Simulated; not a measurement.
# Magnetic order of Fe₃Ga against temperature

Fe₃Ga, cubic, space group Fm3̄m (No. 225), with a = 5.783 Å. Exchange couplings were computed with LDA (a plane-wave cutoff of 420 eV and 14 × 14 × 14 k-points), in the ferromagnetic state. A classical Heisenberg model with these couplings (pairs out to 7.5 Å, 648 spins in a periodic cell) was then sampled by Monte Carlo. The order parameter is 1 when all spins follow the pattern of the state that the couplings come from.

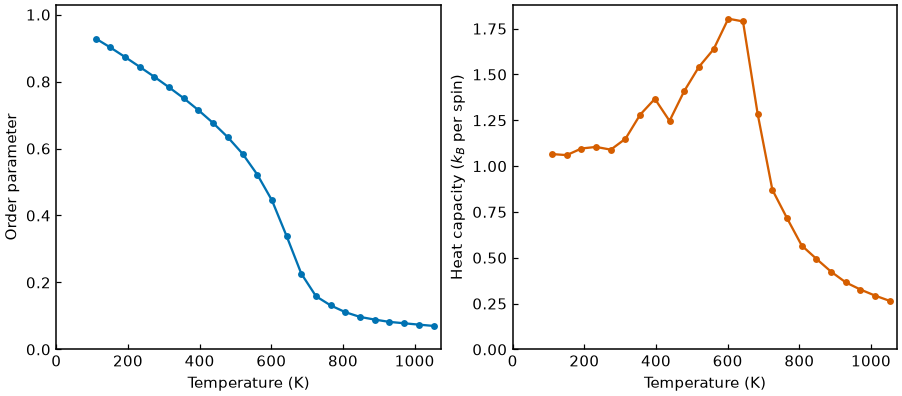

**Read the transition temperature off the plots.** The heat capacity is highest at 602 K, and the order parameter falls through one half at 573 K.

**Mean-field theory with the same couplings gives 915 K. How far is that from the simulation, and why?** It lies 52 % above the peak. Mean-field theory leaves out fluctuations; the small cell also moves the peak down by a few per cent.

The heat capacity tends to about 1 k_B per spin at low temperature, as it must for classical spins; real, quantum spins freeze out and it goes to zero. This is the order of the calculation; it isn't set against experiment here. The cell is a computed one from the Materials Project, not a measured one.

The run (SCF, exchange couplings and bands, from a saved state, LDA, spin-polarised, GaFe3, 4 atoms, k-mesh 14×14×14, cutoff 420 eV) took 49 min on 2 threads of Arm Neoverse V1, shared host. The earlier runs whose files it reads are not counted.
